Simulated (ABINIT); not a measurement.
# Quasiparticle gap of CsBr (Fm-3m) in ABINIT, part 3 of 3

Aim: the G0W0 gap of CsBr (Fm-3m) on LDA, step by step.

ABINIT 10.8.3.22 (patched build); LDA and many-body steps on it, plane waves. Known limits of the many-body steps: not at the basis limit; no spin-orbit coupling; coarse k mesh.

So far. Step 4 (Empty states on the mesh, 2×2×2 mesh, 60 bands): On this mesh the gap is 3.939 eV. Step 5 (Screening, 2×2×2 mesh, 56 bands, screening to 98 eV): Local fields lower ε∞ by 17 %. On a Γ-centred mesh this coarse the value itself is usually too large, while a short band sum pulls it down.

## (6) Self-energy, 2×2×2 mesh, 56 bands, screening to 98 eV

The self-energy is evaluated for the states that the input lists, and the levels follow from it, in one-shot runs by the linearised quasiparticle equation.

This step: G0W0 on LDA, plane waves, norm-conserving pseudopotentials.

run.abi

```
acell 3*1.0 Angstrom
rprim 
  -0.000000000000 3.661035059300 3.661035059300
  3.661035059300 -0.000000000000 3.661035059300
  3.661035059300 3.661035059300 -0.000000000000
ntypat 2
znucl 55 35
natom 2
typat 1 2
xred 
  0.000000000000 0.000000000000 0.000000000000
  0.500000000000 0.500000000000 0.500000000000
pp_dirpath "pseudos"
pseudos "Cs.upf, Br.upf"
ecut 18
ngkpt 2 2 2
nshiftk 1
shiftk 0 0 0
kptopt 1
chksymbreak 0
istwfk *1
occopt 1
irdwfk 1
optdriver 4
nband 56
gwcalctyp 0
ecutsigx 18
symsigma 1
nkptgw 1
kptgw 
  0.0000000000 0.0000000000 0.0000000000
bdgw 
  6 12
ecuteps 3.6
irdscr 1
ppmodel 1
indata_prefix "in"
outdata_prefix "out"
tmpdata_prefix "tmp"
```

Run with:

```
> abinit run.abi > log
```

Numbers of over 12 decimals in the logs are rounded to 6 here.

Output:

```text
.Version 10.8.3.22 of ABINIT. v10.8.2 released Aug 2026.

 Symmetries : space group Fm -3 m (#225); Bravais cF (face-center cubic)
[... echo of the input left out ...]
== DATASET  1 ==================================================================
-   mpi_nproc: 1, omp_nthreads: -1 (-1 if OMP is not activated)

--- !DatasetInfo
iteration_state: {dtset: 1, }
dimensions: {natom: 2, nkpt: 3, mband: 56, nsppol: 1, nspinor: 1, nspden: 1, mpw: 2450, }
cutoff_energies: {ecut:  18.0, pawecutdg:  -1.0, }
electrons: {nelect:   1.60000000E+01, charge:   0.00000000E+00, occopt:   1.00000000E+00, tsmear:   1.00000000E-02, }

 SIGMA: Calculation of the GW corrections

 Based on a program developped by R.W. Godby, V. Olevano, G. Onida, and L. Reining.
 Incorporated in ABINIT by V. Olevano, G.-M. Rignanese, and M. Torrent.
.Using double precision arithmetic ; gwpc =  8

[... cell and pseudopotentials left out ...]
--------------------------------------------------------------------------------

 ==== K-mesh for the wavefunctions ====
 Number of points in the irreducible wedge :     3
[... list of points left out ...]
 Together with 48 symmetry operations and time-reversal symmetry
 yields     8 points in the full Brillouin Zone.

 ==== Q-mesh for screening function ====
 Number of points in the irreducible wedge :     3
[... list of points left out ...]
 Together with 48 symmetry operations and time-reversal symmetry
 yields     8 points in the full Brillouin Zone.

 vcoul_init : cutoff-mode = AUXILIARY_FUNCTION
 q-points for optical limit:   1
     1)      0.000010    0.000020    0.000030
 setmesh: FFT mesh size selected  =    40x   40x   40
          total number of points  =        64000

 Number of electrons calculated from density =   16.0000; Expected =   16.0000
 average of density, n =  0.024159
 r_s =    2.1459
 omega_plasma =   14.9933 [eV]

 === KS Band Gaps ===
  >>>> For spin  1
   Minimum direct gap =   3.9395 [eV], located at k-point      :   0.0000  0.0000  0.0000
   Fundamental gap    =   3.9395 [eV], Top of valence bands at :   0.0000  0.0000  0.0000
                                       Bottom of conduction at :   0.0000  0.0000  0.0000
 SIGMA fundamental parameters:
 PLASMON POLE MODEL  1
 number of plane-waves for SigmaX                 2421
 number of plane-waves for SigmaC and W            181
 number of plane-waves for wavefunctions          2421
 number of bands                                    56
 number of independent spin polarizations            1
 number of spinorial components                      1
 number of k-points in IBZ                           3
 number of q-points in IBZ                           3
 number of symmetry operations                      48
 number of k-points in BZ                            8
 number of q-points in BZ                            8
 number of frequencies for dSigma/dE                 9
 frequency step for dSigma/dE [eV]                0.25
 number of omega for Sigma on real axis              0
 max omega for Sigma on real axis  [eV]           0.00
 zcut for avoiding poles [eV]                     0.10

 EPSILON^-1 parameters (SCR file):
 dimension of the eps^-1 matrix on file            181
 dimension of the eps^-1 matrix used               181
 number of plane-waves for wavefunctions          2421
 number of bands                                    56
 number of q-points in IBZ                           3
 number of frequencies                               2
 number of real frequencies                          1
 number of imag frequencies                          1

 matrix elements of self-energy operator (all in [eV])

 Perturbative Calculation

--- !SelfEnergy_ee
iteration_state: {dtset: 1, }
kpoint     : [   0.000,    0.000,    0.000, ]
spin       : 1
KS_gap     :    3.939
QP_gap     :    6.133
Delta_QP_KS:    2.193
data: !SigmaeeData |
     Band     E0 <VxcDFT>   SigX SigC(E0)      Z dSigC/dE  Sig(E)    E-E0       E
        6  -0.460 -12.366 -15.784   2.277   0.813  -0.231 -13.293  -0.927  -1.388
        7  -0.460 -12.366 -15.784   2.277   0.813  -0.231 -13.293  -0.927  -1.388
        8  -0.460 -12.366 -15.784   2.277   0.813  -0.231 -13.293  -0.927  -1.388
        9   3.479  -6.429  -2.418  -2.546   0.864  -0.157  -5.163   1.266   4.745
       10   5.813  -7.333  -2.997  -2.559   0.857  -0.167  -5.811   1.522   7.336
       11   5.813  -7.333  -2.997  -2.559   0.857  -0.167  -5.811   1.522   7.336
       12   5.813  -7.333  -2.997  -2.559   0.857  -0.167  -5.811   1.522   7.336

== END DATASET(S) ==============================================================
================================================================================

 -outvars: echo values of variables after computation  --------
           etotal      0.0000000000E+00
            nband          56
             nkpt           3
          spgroup         225
 [... the other variables as echoed above ...]

 Calculation completed.
```

The job ended after 3.6 s (1 MPI rank of Arm Neoverse V2, shared host; peak memory 0.13 GiB).

Numbers from this step:

| Item | Value |
| --- | --- |
| G0W0 gap on the points computed | 6.133 eV |
| starting gap on the mesh | 3.939 eV |
| k of the valence top | 0, 0, 0 |
| k of the conduction bottom | 0, 0, 0 |
| Z at the valence top | 0.813 |
| Z at the conduction bottom | 0.864 |
| least direct G0W0 gap on the computed points | 6.133 eV |

The gap on the mesh goes from 3.94 eV to 6.13 eV, a correction of +2.19 eV.

Limits: finite bands, cutoff and mesh; no spin-orbit coupling; coarse k mesh. v1 is the top filled band, c1 the lowest empty one. The levels before and after the correction (eV, zero at the valence-band top of each column):

```
           conduction bottom  valence top
Kohn-Sham               3.94         0.00
     G0W0               6.13         0.00
```

```csv
,level,energy (eV)
Kohn-Sham,Γ v3-v1,0.000
Kohn-Sham,Γ c1,3.939
Kohn-Sham,Γ c2-c4,6.274
G0W0,Γ v3-v1,0.000
G0W0,Γ c1,6.133
G0W0,Γ c2-c4,8.724
```

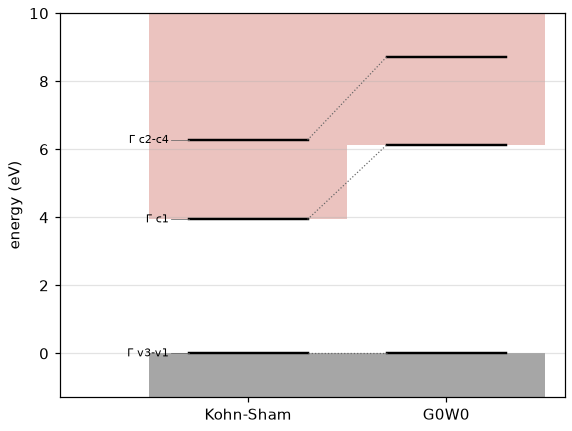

Levels before and after the correction. Shaded: valence and conduction bands.

## (7) Where the time went

Times are wall times on 1 MPI rank of Arm Neoverse V2, shared host, good to a factor of about two.

```
                          step   time  share  memory (GiB)
                  ground state   15 s   22 %          0.07
bands along the symmetry lines   32 s   46 %          0.09
      empty states on the mesh   14 s   20 %          0.06
                     screening  4.1 s    6 %          0.12
                   self-energy  3.6 s    5 %          0.13
```

## (8) Results

* LDA gap: 3.94 eV, direct
* G0W0 gap on the mesh: 6.13 eV
* GW settings: 2×2×2 mesh, 56 bands, screening to 98 eV, Godby-Needs plasmon pole
* known limits: not at the basis limit; no spin-orbit coupling; coarse k mesh

G0W0 moves the gap on the mesh from 3.94 eV to 6.13 eV (+2.19 eV), with Z of 0.81 and 0.86 at the edges. Local fields lower the RPA ε∞ on this mesh from 3.22 to 2.69; a Γ-centred mesh this coarse tends to raise both, most where the direct gap is narrow, while a short band sum lowers them. Only 1 of the mesh's irreducible points was corrected, so a valley elsewhere could overtake. The dearest step here is «bands along the symmetry lines». Bands and cutoff are finite, so the gap is not at the basis limit. The miss can reach some tenths of an eV and take either sign; the mesh is an error of its own. In the G0W0 run levels were corrected at 1 k point alone, so a gap called «on the mesh» is the least over those, and an edge elsewhere would be missed. The 2×2×2 mesh is coarse for this cell, which bears on the long-range parts of exchange and screening. The many-body steps are scalar-relativistic: spin-orbit coupling is not in them.

[Paths, hosts, dates, memory and timing lines, banners, echoed tables and standing remarks are left out of the program output.]

[Logs are printed without paths, hosts, clocks, repeated set-up lines and the standing remarks that a program may print on its own settings, such as how far it seeks lower states.]

[Runs of the session that timed out or met a known fault of the program may be left out.]

[Hosts, paths, dates, database ids (printed as entryN), source tags and the programs' standing remarks are cut or masked in the printed files.]

[G0W0 gaps are taken among the corrected bands and points alone; a level outside them can change the order at an edge.]

[Where the unnamed code stands beside ABINIT at settings called matched, ABINIT's density can come from a denser mesh and the files from another edition; pairs whose starting gaps differed by over 0.03 eV were left out, so agreement reads better than it is.]
